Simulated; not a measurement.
# CaGa4: one candidate of a structure search, part 2 of 3

Where does this trial cell of CaGa4 go when cell and atoms are let free?

DFT PBE, scalar-relativistic, plane waves, PAW. The steps go on from the part before.

### 3 Coarse relaxation

The input, input.yaml:

```yaml
crystal:
  lattice:
    - [4.44178238, 0.0, 0.0]
    - [0.0, 4.44178238, 0.0]
    - [0.0, 0.0, 4.44178238]
  atoms:
    - { symbol: Ca, position: [0.5, 0.5, 0.5] }
    - { symbol: Ga, position: [0.0, 0.5, 0.5] }
    - { symbol: Ga, position: [0.5, 0.5, 0.0] }
    - { symbol: Ga, position: [0.5, 0.0, 0.5] }
    - { symbol: Ga, position: [0.0, 0.0, 0.0] }
basis:
  ecutwfc: 420
kpoints:
  mp_grid: { grid: [4, 4, 4] }
hamiltonian:
  xc: pbe
scf:
  occupations: { method: gaussian, width: 0.1 }
  lower_state_search: "off"
output:
  forces: true
  stress: true
  eigenvalues: true
relax:
  adjacent_minimum: "off"
  f_tol: 0.04
  max_steps: 70
  cell: { stress_tol: 0.4 }
```

Run with:

```console
$ dft run input.yaml --threads 1 --pin off --max-ram 2560MiB --backend cpu --events-out ev --progress --plain --runs-dir out
```

The log of the run:

```text
Warning: RAYON_NUM_THREADS=1 ignored (pool sized by the plan → 1); use --threads N
Engine: dft, aarch64-unknown-linux-gnu
Pseudopotentials: kind: paw
Pseudopotential: Ca, paw, valence charge 10, recommended cutoff 420 eV (normal), Ca.paw
Pseudopotential: Ga, paw, valence charge 13, recommended cutoff 420 eV (normal), Ga.paw
Functional definition: PBE
  parameter kappa = 0.804
  parameter beta = 0.06672455060314922
  exchange = pbe_x(kappa = kappa, mu = beta*pi^2/3)
  correlation = pbe_c(beta = beta)
Crystal: 5 atoms, lattice volume = 87.634 Å³
Basis set: ecut = 420 eV, 1743 PW (Γ), exchange–correlation on 60×60×60 points (8 copies of the dense FFT grid, shifted against one another)
Bands: 38, of which v1, the nominal top of the filled ones, is band 31 counted from 1 (30 counted from 0)
Symmetry: 48 space group operations
Space group: Pm-3m (ITA 221), of the structure as read, at distance tolerance 4.4e-5 Å
k-points: 10 of 64
Non-local potential: Ca, projectors of the file, l = 0: 3, l = 1: 2, l = 2: 2
Non-local potential: Ga, projectors of the file, l = 0: 2, l = 1: 2, l = 2: 3, l = 3: 1
PAW form: soft (Blöchl's): semilocal exchange-correlation on the pseudo side does not see the compensation charge
PAW one-centre angular grid: Ca, 110 points (default); XC on 64 Gauss nodes
PAW one-centre angular grid: Ga, 590 points (default); XC on 64 Gauss nodes
Initial density: superposition of atomic densities (neutral atoms: chi_scale 0, normalization atom), corrected by the library's trained network
Initial wavefunctions: pseudopotential atomic-orbital guess
Functional: x = pbe(κ = 0.804, μ = 0.2195149727645171), c = pbe(β = 0.06672455060314922)
SCF iter   1: F=—  HF=-16939.320364 eV  |F-HF|=—  |Δ(HF+E_count)|=         —  Δρ=9.88e-3  dr2=2.19e-1  ethr=1.77e-3  ⟨swp⟩=7.6  Hψ=1662  notcnv=0
preconditioner: auto → Kerker (q_TF=auto, 2.575 Å⁻¹)  [metal: Δε(μ)=0.080 eV  Ē_g=15.803 eV  σ=0.100 eV  W_gap=0.41  n_scr=26 (ndim 8)  ℏωp=30.7 eV  f_vac=0.000  D(μ)=4.51/eV (n_scr^D=32)]
SCF iter   2: F=—  HF=-16939.289895 eV  |F-HF|=—  |Δ(HF+E_count)|=   3.05e-2  Δρ=4.21e-3  dr2=3.65e-2  ethr=3.53e-4  ⟨swp⟩=2.0  Hψ=500  notcnv=0  defer=12
SCF iter   3: F=—  HF=-16939.283296 eV  |F-HF|=—  |Δ(HF+E_count)|=   6.60e-3  Δρ=1.74e-3  dr2=4.71e-3  ethr=5.89e-5  ⟨swp⟩=2.0  Hψ=465  notcnv=0  defer=12
SCF iter   4: F=—  HF=-16939.282187 eV  |F-HF|=—  |Δ(HF+E_count)|=   1.11e-3  Δρ=5.86e-4  dr2=3.46e-4  ethr=7.60e-6  ⟨swp⟩=2.9  Hψ=681  notcnv=0  defer=12
SCF iter   5: F=—  HF=-16939.282013 eV  |F-HF|=—  |Δ(HF+E_count)|=   1.74e-4  Δρ=2.37e-4  dr2=3.74e-5  ethr=5.59e-7  ⟨swp⟩=2.0  Hψ=659  notcnv=0  defer=12
SCF iter   6: F=—  HF=-16939.282064 eV  |F-HF|=—  |Δ(HF+E_count)|=   5.10e-5  Δρ=7.70e-5  dr2=3.28e-6  ethr=6.04e-8  ⟨swp⟩=2.0  Hψ=675  notcnv=0  defer=12
SCF iter   7: F=—  HF=-16939.282062 eV  |F-HF|=—  |Δ(HF+E_count)|=   1.79e-6  Δρ=3.16e-5  dr2=7.37e-7  ethr=5.28e-9  ⟨swp⟩=2.0  Hψ=629  notcnv=0  defer=12
SCF iter   8: F=—  HF=-16939.282062 eV  |F-HF|=—  |Δ(HF+E_count)|=   1.33e-7  Δρ=1.19e-5  dr2=1.28e-7  ethr=1.19e-9  ⟨swp⟩=2.0  Hψ=619  notcnv=0  defer=12
SCF iter   9: F=-16939.282062 eV  HF=-16939.282062 eV  |F-HF|=3.26e-9  |Δ(HF+E_count)|=   6.39e-8  Δρ=3.64e-6  dr2=1.18e-8  ethr=1.61e-10  ⟨swp⟩=8.7  Hψ=1519  notcnv=0
SCF 1 converged in 9 iterations: F = -16939.282062 eV  dr2 = 1.18e-8
relax step   1: F+E_penalty+E_count = -16939.28206184 eV  Δ(F+E_penalty+E_count) = +0.000e0 eV  max|allowed force component| = 2.314e-29 eV/Å  Δτ_max = 0.0000 Å  P = +37.619 GPa  Ω = 87.634 Å³  (9 SCF iters, dr2 threshold 1.00e-7 eV, accepted)
Crystal: 5 atoms, lattice volume = 101.085 Å³
Basis set: ecut = 420 eV, 1935 PW (Γ), exchange–correlation on 60×60×60 points (8 copies of the dense FFT grid, shifted against one another)
Initial density: handed on by an earlier stage of this run
Initial wavefunctions: those handed on with the density
iter 1 solved again at ethr=1.36e-3 eV; its pass at ethr=3.10e-3 eV (dr2=8.42e-1 eV) is discarded
SCF iter   1: F=—  HF=-16941.939168 eV  |F-HF|=—  |Δ(HF+E_count)|=         —  Δρ=1.51e-2  dr2=8.41e-1  ethr=1.36e-3  ⟨swp⟩=1.0  Hψ=2202  notcnv=0
preconditioner: auto → Resta (q_TF=auto, 2.515 Å⁻¹)  ε∞=4.3  [insulator: Δε(μ)=0.188 eV  Ē_g=15.650 eV  σ=0.100 eV  W_gap=0.50  n_scr=26 (ndim 8)  ℏωp=28.6 eV  f_vac=0.000  D(μ)=2.64/eV (n_scr^D=18)  ε∞_Penn≈4.3]
SCF iter   2: F=—  HF=-16941.742640 eV  |F-HF|=—  |Δ(HF+E_count)|=   1.97e-1  Δρ=4.73e-3  dr2=4.08e-2  ethr=1.36e-3  ⟨swp⟩=3.1  Hψ=551  notcnv=0
preconditioner: auto → Kerker (q_TF=auto, 2.515 Å⁻¹)  [metal: Δε(μ)=0.012 eV  Ē_g=15.478 eV  σ=0.100 eV  W_gap=0.07  n_scr=26 (ndim 8)  ℏωp=28.6 eV  f_vac=0.000  D(μ)=4.45/eV (n_scr^D=32)]
SCF iter   3: F=—  HF=-16941.733244 eV  |F-HF|=—  |Δ(HF+E_count)|=   9.40e-3  Δρ=2.32e-3  dr2=4.62e-3  ethr=6.58e-5  ⟨swp⟩=2.0  Hψ=499  notcnv=0
SCF iter   4: F=—  HF=-16941.732354 eV  |F-HF|=—  |Δ(HF+E_count)|=   8.90e-4  Δρ=1.00e-3  dr2=6.83e-4  ethr=7.45e-6  ⟨swp⟩=2.0  Hψ=683  notcnv=0
SCF iter   5: F=—  HF=-16941.732298 eV  |F-HF|=—  |Δ(HF+E_count)|=   5.65e-5  Δρ=3.66e-4  dr2=1.47e-4  ethr=1.10e-6  ⟨swp⟩=2.0  Hψ=653  notcnv=0
SCF iter   6: F=—  HF=-16941.732519 eV  |F-HF|=—  |Δ(HF+E_count)|=   2.21e-4  Δρ=2.20e-4  dr2=4.30e-5  ethr=2.37e-7  ⟨swp⟩=2.0  Hψ=676  notcnv=0
SCF iter   7: F=—  HF=-16941.732505 eV  |F-HF|=—  |Δ(HF+E_count)|=   1.41e-5  Δρ=7.04e-5  dr2=9.72e-6  ethr=6.94e-8  ⟨swp⟩=2.0  Hψ=623  notcnv=0
SCF iter   8: F=—  HF=-16941.732506 eV  |F-HF|=—  |Δ(HF+E_count)|=   1.44e-6  Δρ=5.07e-5  dr2=6.86e-6  ethr=1.57e-8  ⟨swp⟩=2.0  Hψ=678  notcnv=0
SCF iter   9: F=—  HF=-16941.732505 eV  |F-HF|=—  |Δ(HF+E_count)|=   1.05e-6  Δρ=1.83e-5  dr2=7.88e-7  ethr=1.11e-8  ⟨swp⟩=1.9  Hψ=398  notcnv=0
SCF iter  10: F=-16941.732505 eV  HF=-16941.732505 eV  |F-HF|=9.35e-9  |Δ(HF+E_count)|=   8.57e-8  Δρ=2.94e-6  dr2=1.62e-8  ethr=8.06e-10  ⟨swp⟩=8.2  Hψ=1716  notcnv=0
SCF 2 converged in 10 iterations: F = -16941.732505 eV  dr2 = 1.62e-8
relax step   2: F+E_penalty+E_count = -16941.73250497 eV  Δ(F+E_penalty+E_count) = -2.450e0 eV  max|allowed force component| = 9.295e-30 eV/Å  Δτ_max = 0.0000 Å  P = +22.544 GPa  Ω = 101.085 Å³  energy of the carried Pulay correction = -3.344e-3 eV  (10 SCF iters, dr2 threshold 5.00e-7 eV, accepted)
Crystal: 5 atoms, lattice volume = 115.847 Å³
Basis set: ecut = 420 eV, 2301 PW (Γ), exchange–correlation on 60×60×60 points (8 copies of the dense FFT grid, shifted against one another)
iter 1 solved again at ethr=9.04e-4 eV; its pass at ethr=3.10e-3 eV (dr2=5.60e-1 eV) is discarded
SCF iter   1: F=—  HF=-16943.445609 eV  |F-HF|=—  |Δ(HF+E_count)|=         —  Δρ=1.12e-2  dr2=5.57e-1  ethr=9.04e-4  ⟨swp⟩=1.0  Hψ=2104  notcnv=0
preconditioner: auto → Resta (q_TF=auto, 2.458 Å⁻¹)  ε∞=4.0  [insulator: Δε(μ)=0.130 eV  Ē_g=15.315 eV  σ=0.100 eV  W_gap=0.58  n_scr=26 (ndim 8)  ℏωp=26.7 eV  f_vac=0.001  D(μ)=2.98/eV (n_scr^D=18)  ε∞_Penn≈4.0]
SCF iter   2: F=—  HF=-16943.314472 eV  |F-HF|=—  |Δ(HF+E_count)|=   1.31e-1  Δρ=3.35e-3  dr2=2.43e-2  ethr=8.99e-4  ⟨swp⟩=3.3  Hψ=556  notcnv=0
preconditioner: auto → Kerker (q_TF=auto, 2.458 Å⁻¹)  [metal: Δε(μ)=0.029 eV  Ē_g=15.180 eV  σ=0.100 eV  W_gap=0.16  n_scr=26 (ndim 8)  ℏωp=26.7 eV  f_vac=0.000  D(μ)=4.76/eV (n_scr^D=32)]
SCF iter   3: F=—  HF=-16943.308903 eV  |F-HF|=—  |Δ(HF+E_count)|=   5.57e-3  Δρ=1.88e-3  dr2=3.13e-3  ethr=3.92e-5  ⟨swp⟩=2.3  Hψ=686  notcnv=0  defer=1
SCF iter   4: F=—  HF=-16943.308077 eV  |F-HF|=—  |Δ(HF+E_count)|=   8.26e-4  Δρ=7.21e-4  dr2=5.75e-4  ethr=5.05e-6  ⟨swp⟩=2.0  Hψ=675  notcnv=0  defer=1
SCF iter   5: F=—  HF=-16943.307941 eV  |F-HF|=—  |Δ(HF+E_count)|=   1.36e-4  Δρ=2.61e-4  dr2=9.55e-5  ethr=9.27e-7  ⟨swp⟩=2.0  Hψ=682  notcnv=0  defer=1
SCF iter   6: F=—  HF=-16943.308345 eV  |F-HF|=—  |Δ(HF+E_count)|=   4.04e-4  Δρ=1.43e-4  dr2=3.81e-5  ethr=1.54e-7  ⟨swp⟩=2.0  Hψ=679  notcnv=0  defer=1
SCF iter   7: F=—  HF=-16943.308337 eV  |F-HF|=—  |Δ(HF+E_count)|=   7.61e-6  Δρ=3.99e-5  dr2=2.79e-6  ethr=6.14e-8  ⟨swp⟩=2.0  Hψ=667  notcnv=0  defer=1
SCF iter   8: F=—  HF=-16943.308338 eV  |F-HF|=—  |Δ(HF+E_count)|=   2.76e-7  Δρ=2.07e-5  dr2=9.22e-7  ethr=8.06e-10  ⟨swp⟩=9.6  Hψ=1973  notcnv=0
SCF iter   9: F=-16943.308338 eV  HF=-16943.308338 eV  |F-HF|=2.98e-8  |Δ(HF+E_count)|=   7.13e-9  Δρ=8.57e-6  dr2=1.39e-7  ethr=8.06e-10  ⟨swp⟩=4.3  Hψ=1361  notcnv=0
SCF 3 converged in 9 iterations: F = -16943.308338 eV  dr2 = 1.39e-7
relax step   3: F+E_penalty+E_count = -16943.30833764 eV  Δ(F+E_penalty+E_count) = -1.576e0 eV  max|allowed force component| = 4.681e-30 eV/Å  Δτ_max = 0.0000 Å  P = +12.482 GPa  Ω = 115.847 Å³  energy of the carried Pulay correction = -6.509e-3 eV  (9 SCF iters, dr2 threshold 5.00e-7 eV, accepted)
[... from here on, the SCF cycles and remarks between the steps are left out ...]
relax step   4: F+E_penalty+E_count = -16944.20308058 eV  Δ(F+E_penalty+E_count) = -8.947e-1 eV  max|allowed force component| = 7.152e-30 eV/Å  Δτ_max = 0.0000 Å  P = +5.585 GPa  Ω = 131.981 Å³  energy of the carried Pulay correction = -9.492e-3 eV  (8 SCF iters, dr2 threshold 5.00e-7 eV, accepted)
relax step   5: F+E_penalty+E_count = -16944.34383000 eV  Δ(F+E_penalty+E_count) = -1.407e-1 eV  max|allowed force component| = 5.510e-29 eV/Å  Δτ_max = 0.0000 Å  P = -3.372 GPa  Ω = 150.016 Å³  energy of the carried Pulay correction = -1.236e-2 eV  (7 SCF iters, dr2 threshold 5.00e-7 eV, accepted)
relax step   6: F+E_penalty+E_count = -16944.40933513 eV  Δ(F+E_penalty+E_count) = -6.551e-2 eV  max|allowed force component| = 8.520e-30 eV/Å  Δτ_max = 0.0000 Å  P = +0.511 GPa  Ω = 142.677 Å³  energy of the carried Pulay correction = -1.125e-2 eV  (6 SCF iters, dr2 threshold 5.00e-7 eV, accepted)
relax step   7: F+E_penalty+E_count = -16944.41077536 eV  Δ(F+E_penalty+E_count) = -1.440e-3 eV  max|allowed force component| = 1.402e-29 eV/Å  Δτ_max = 0.0000 Å  P = +0.015 GPa  Ω = 143.646 Å³  energy of the carried Pulay correction = -1.140e-2 eV  (5 SCF iters, dr2 threshold 5.00e-7 eV, accepted)
relax step   8: F+E_penalty+E_count = -16944.80637906 eV  Δ(F+E_penalty+E_count) = -3.956e-1 eV  max|allowed force component| = 1.036e-29 eV/Å  Δτ_max = 0.0000 Å  P = +4.898 GPa  Ω = 143.646 Å³  stress off target by 4.90e0 GPa  SCF on the basis re-selected at this cell (its energy is not comparable with the rows above)  (10 SCF iters)
relax step   9: F+E_penalty+E_count = -16945.03417264 eV  Δ(F+E_penalty+E_count) = -2.278e-1 eV  max|allowed force component| = 3.282e-29 eV/Å  Δτ_max = 0.0000 Å  P = +3.054 GPa  Ω = 152.978 Å³  energy of the carried Pulay correction = -1.484e-3 eV  (7 SCF iters, dr2 threshold 5.00e-7 eV, accepted)
relax step  10: F+E_penalty+E_count = -16945.22494252 eV  Δ(F+E_penalty+E_count) = -1.908e-1 eV  max|allowed force component| = 1.860e-29 eV/Å  Δτ_max = 0.0000 Å  P = +0.543 GPa  Ω = 171.387 Å³  energy of the carried Pulay correction = -6.144e-3 eV  (7 SCF iters, dr2 threshold 5.00e-7 eV, accepted)
relax step  11: F+E_penalty+E_count = -16945.23251504 eV  Δ(F+E_penalty+E_count) = -7.573e-3 eV  max|allowed force component| = 7.948e-30 eV/Å  Δτ_max = 0.0000 Å  P = +0.072 GPa  Ω = 175.961 Å³  energy of the carried Pulay correction = -7.243e-3 eV  (6 SCF iters, dr2 threshold 5.00e-7 eV, accepted)
Basis set: ecut = 420 eV, 3407 PW (Γ), exchange–correlation on 80×80×80 points (8 copies of the dense FFT grid, shifted against one another)
iter 1 solved again at ethr=6.00e-7 eV; its pass at ethr=3.10e-3 eV (dr2=3.72e-4 eV) is discarded
SCF iter   1: F=—  HF=-16945.150532 eV  |F-HF|=—  |Δ(HF+E_count)|=         —  Δρ=1.66e-3  dr2=4.81e-4  ethr=6.00e-7  ⟨swp⟩=2.8  Hψ=2370  notcnv=0
preconditioner: auto → LDOS  [insulator: Δε(μ)=0.097 eV  Ē_g=14.606 eV  σ=0.100 eV  W_gap=0.50  n_scr=32 (ndim 8)  ℏωp=21.7 eV  f_vac=0.011  D(μ)=2.87/eV (n_scr^D=18)  ε∞_Penn≈3.2  β→1.0]
SCF iter   2: F=—  HF=-16945.237429 eV  |F-HF|=—  |Δ(HF+E_count)|=   8.69e-2  Δρ=2.25e-4  dr2=3.75e-4  ethr=6.00e-7  ⟨swp⟩=2.6  Hψ=669  notcnv=0
SCF iter   3: F=—  HF=-16945.236896 eV  |F-HF|=—  |Δ(HF+E_count)|=   5.33e-4  Δρ=1.63e-4  dr2=7.07e-5  ethr=6.00e-7  ⟨swp⟩=2.9  Hψ=661  notcnv=0
SCF iter   4: F=—  HF=-16945.237302 eV  |F-HF|=—  |Δ(HF+E_count)|=   4.06e-4  Δρ=8.36e-5  dr2=2.03e-5  ethr=1.14e-7  ⟨swp⟩=2.0  Hψ=648  notcnv=0
SCF iter   5: F=—  HF=-16945.237336 eV  |F-HF|=—  |Δ(HF+E_count)|=   3.44e-5  Δρ=1.63e-5  dr2=2.23e-7  ethr=3.27e-8  ⟨swp⟩=2.0  Hψ=653  notcnv=0
SCF iter   6: F=—  HF=-16945.237332 eV  |F-HF|=—  |Δ(HF+E_count)|=   4.72e-6  Δρ=3.20e-6  dr2=5.31e-8  ethr=3.59e-10  ⟨swp⟩=2.0  Hψ=606  notcnv=0
SCF iter   7: F=—  HF=-16945.237332 eV  |F-HF|=—  |Δ(HF+E_count)|=   5.09e-9  Δρ=1.70e-6  dr2=7.37e-9  ethr=8.56e-11  ⟨swp⟩=2.0  Hψ=648  notcnv=0
SCF iter   8: F=-16945.237332 eV  HF=-16945.237332 eV  |F-HF|=2.91e-10  |Δ(HF+E_count)|=   2.27e-9  Δρ=2.35e-7  dr2=1.38e-10  ethr=5.16e-12  ⟨swp⟩=4.0  Hψ=1284  notcnv=0
SCF 12 converged in 8 iterations: F = -16945.237332 eV  dr2 = 1.38e-10
relax step  12: F+E_penalty+E_count = -16945.23733177 eV  Δ(F+E_penalty+E_count) = -4.817e-3 eV  max|allowed force component| = 9.197e-30 eV/Å  Δτ_max = 0.0000 Å  P = +0.109 GPa  Ω = 175.961 Å³  stress off target by 1.09e-1 GPa  SCF on the basis re-selected at this cell (its energy is not comparable with the rows above)  (8 SCF iters)
basis re-selected at this cell: Δ(F+E_penalty+E_count) = -4.817e-3 eV, ΔP = +0.037 GPa vs the last step (what re-selecting the basis moved, of the pressure what is left beyond the Pulay correction that the steps carried, after the strain that the cell walked since its last selection, with what the two solves' SCF thresholds leave and, on support functions, any second-order correction that the steps lacked; it is no measure of the basis error at this ecutwfc). The dense FFT grid was sized anew with the basis: this SCF ran on 40×40×40 points, the steps before it on 36×36×36, so part of this shift can come from that change (see relax.cell in the input reference). This SCF's stress stands 1.09e-1 GPa from its target on what of the cell is left free (relax.cell.stress_tol is 4.00e-1 GPa) and its largest allowed force component is 9.20e-30 eV/Å (relax.f_tol is 4.00e-2 eV/Å): within both
SCF converged after 8 iterations
Free energy (F): -16945.237332 eV
Harris-Foulkes:  -16945.237332 eV  (|F-HF|=2.91e-10)
Internal energy: -16945.222829 eV  (E = F + TS)
E sigma→0 (E₀):  -16945.230080 eV
Entropy (-TS):   -0.014503 eV (-2.901 meV/atom)
Fermi energy:    3.826209 eV
--- Per-component energies (eV) ---
  E_band       = -615.459157
  E_kinetic    = 729.592448
  E_local      = -9993.095845  (includes V_loc(G=0)·N_el)
  E_nonlocal   = 1744.594371
  E_hartree    = 4483.626124
  E_xc         = -410.088209
  E_vxc        = -396.193364  (∫ρ·V_xc dr)
  E_paw        = -8789.069340  (= ΣΔE_a)
  E_vpaw       = -1667.609198  (= ΣTr[D̂ρ^β])
  E_aug_tail   = -0.000434  (compensation charges beyond the density's cutoff)
  E_ewald      = -4710.781943
  E_smearing   = -0.014503  (= −TS)
  E_closure    = 0.000000  (closes the sum)
  Σ components = -16945.237332   (vs F -16945.237332, Δ=0.00e0)
--- Forces (eV/Å), atoms counted from 1 ---
  atom   1  Ca     0.00000000    -0.00000000    -0.00000000
  atom   2  Ga     0.00000000     0.00000000    -0.00000000
  atom   3  Ga    -0.00000000    -0.00000000    -0.00000000
  atom   4  Ga    -0.00000000    -0.00000000     0.00000000
  atom   5  Ga     0.00000000     0.00000000     0.00000000
  max |Σ_I F_I| component: 6.61e-30 eV/Å
--- Stress (GPa, compression-positive) ---
        0.109023      -0.000000       0.000000
       -0.000000       0.109023      -0.000000
        0.000000      -0.000000       0.109023
  P = ⅓ Tr σ = 0.1090 GPa (1.090 kbar)
--- Band table (eV; the first three rows and the last of 10) ---
  k-point 0: bands = ["-36.8166", "-17.9373", "-17.9373", "-17.9373", "-11.1250", "-11.1250", "-11.1250", "-11.1245", "-11.1245", "-11.0951", "-11.0869", "-11.0869", "-11.0672", "-11.0672", "-11.0672", "-11.0310", "-11.0310", "-11.0310", "-11.0239", "-11.0239", "-11.0170", "-11.0170", "-11.0170", "-11.0075", "-3.2847", "-0.8422", "-0.8422", "-0.2879", "2.9451", "2.9451", "2.9451", "6.2606", "6.2606", "6.2606", "6.3766", "6.3766", "6.3766", "6.5681"]
  k-point 1: bands = ["-36.8165", "-17.9449", "-17.9375", "-17.9375", "-11.1249", "-11.1241", "-11.1241", "-11.1240", "-11.1237", "-11.0928", "-11.0873", "-11.0749", "-11.0672", "-11.0615", "-11.0615", "-11.0358", "-11.0358", "-11.0310", "-11.0240", "-11.0218", "-11.0181", "-11.0181", "-11.0172", "-11.0096", "-3.0214", "-1.2628", "-0.8096", "-0.3216", "3.1821", "3.1821", "3.4941", "5.0083", "5.0083", "5.4539", "5.7313", "6.4637", "6.4637", "6.6167"]
  k-point 2: bands = ["-36.8164", "-17.9524", "-17.9376", "-17.9376", "-11.1247", "-11.1234", "-11.1230", "-11.1230", "-11.1230", "-11.0925", "-11.0877", "-11.0673", "-11.0610", "-11.0498", "-11.0498", "-11.0466", "-11.0466", "-11.0310", "-11.0241", "-11.0191", "-11.0191", "-11.0184", "-11.0174", "-11.0128", "-2.4489", "-2.0570", "-0.7759", "-0.1927", "3.7780", "3.8663", "3.8663", "3.8984", "3.8984", "5.3027", "5.6716", "5.8250", "6.6681", "6.8337"]
  k-point 9: bands = ["-36.8160", "-17.9530", "-17.9530", "-17.9530", "-11.1244", "-11.1244", "-11.1244", "-11.1232", "-11.1232", "-11.0602", "-11.0602", "-11.0602", "-11.0492", "-11.0492", "-11.0492", "-11.0480", "-11.0480", "-11.0480", "-11.0273", "-11.0150", "-11.0150", "-11.0142", "-11.0142", "-11.0142", "-1.1719", "-1.1719", "-1.1719", "-0.8991", "1.7207", "2.2439", "2.2439", "2.2439", "4.5847", "4.5847", "7.1483", "7.1483", "7.1483", "8.2952"]
--- Relaxed structure (10 steps of the walk, 10 accepted, 2 SCFs on fresh bases) ---
  F+E_penalty+E_count = -16945.23733177 eV   max|allowed force component| = 9.197e-30 eV/Å   (the final SCF, on the basis selected at the relaxed cell)
  cell:  # Å, volume = 175.9606 Å³
    - [5.603660970919578, -7.19064000330203e-33, 6.901248967387594e-33]
    - [-6.9338493440504e-33, 5.603660970919578, -5.135813185032629e-34]
    - [6.644458308135964e-33, -2.5679065925163143e-34, 5.603660970919578]
  atoms:
    - { symbol: Ca, position: [0.5, 0.5, 0.5] }
    - { symbol: Ga, position: [-1.4995123927148957e-35, 0.5, 0.5] }
    - { symbol: Ga, position: [0.5, 0.5, 1.9873055806431127e-36] }
    - { symbol: Ga, position: [0.5, 2.438965939970581e-36, 0.5] }
    - { symbol: Ga, position: [-2.0415048238035528e-35, 6.3232450298021655e-37, -1.6259772932292055e-36] }
```

Run time: 43 s. Hardware: 1 thread of Arm Neoverse V1, shared host; peak memory 0.41 GiB.

The steps of the relaxation:

| step | E - E(step 1) (eV/cell) | largest force component (eV/Å) | pressure (GPa) | volume (Å³) |
| --- | --- | --- | --- | --- |
| 1 | 0.0000 | 0.0000 | 37.62 | 87.63 |
| 2 | -2.4504 | 0.0000 | 22.54 | 101.09 |
| 3 | -4.0263 | 0.0000 | 12.48 | 115.85 |
| 4 | -4.9210 | 0.0000 | 5.59 | 131.98 |
| 5 | -5.0618 | 0.0000 | -3.37 | 150.02 |
| 6 | -5.1273 | 0.0000 | 0.51 | 142.68 |
| 7 | -5.1287 | 0.0000 | 0.02 | 143.65 |
| 8 | -5.5243 | 0.0000 | 4.90 | 143.65 |
| 9 | -5.7521 | 0.0000 | 3.05 | 152.98 |
| 10 | -5.9429 | 0.0000 | 0.54 | 171.39 |
| 11 | -5.9505 | 0.0000 | 0.07 | 175.96 |
| 12 | -5.9553 | 0.0000 | 0.11 | 175.96 |

Step 1 is the start. Steps 8, 12 each repeat the geometry before them on a plane-wave basis chosen anew, so the energy can jump there without any move.

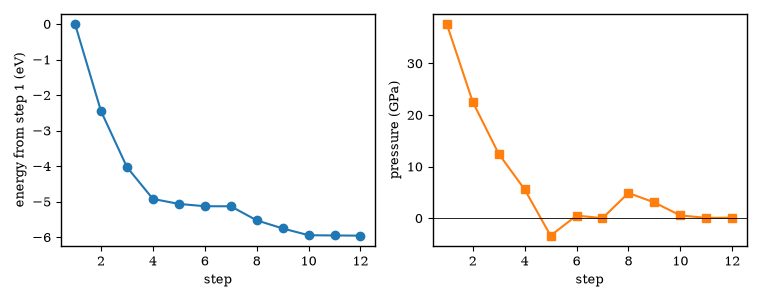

Energy and pressure along the relaxation.

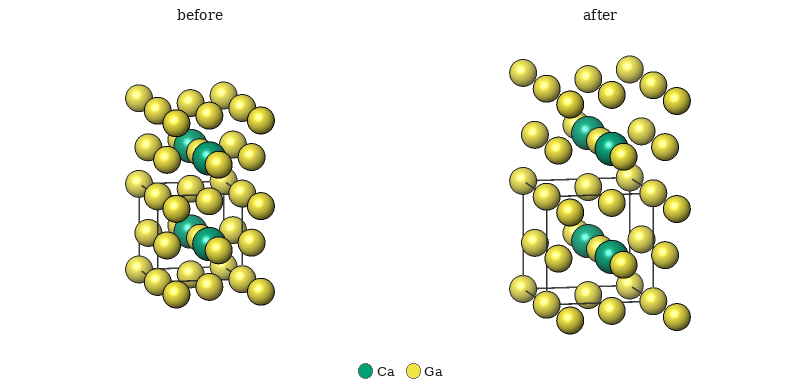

The structure before (left) and after (right) the relaxation, drawn at the same scale.

|  | before | after | change |
| --- | --- | --- | --- |
| a (Å) | 4.442 | 5.604 | +26.2 % |
| b (Å) | 4.442 | 5.604 | +26.2 % |
| c (Å) | 4.442 | 5.604 | +26.2 % |
| volume (Å³/atom) | 17.53 | 35.19 | +100.8 % |
| shortest distance (Å) | 2.221 | 2.802 | +26.2 % |
| space group (0.01 Å) | Pm-3m | Pm-3m | same |

The run keeps the 48 symmetry operations of the start, so it could not have lowered the symmetry.

[end of part 2 of 3]
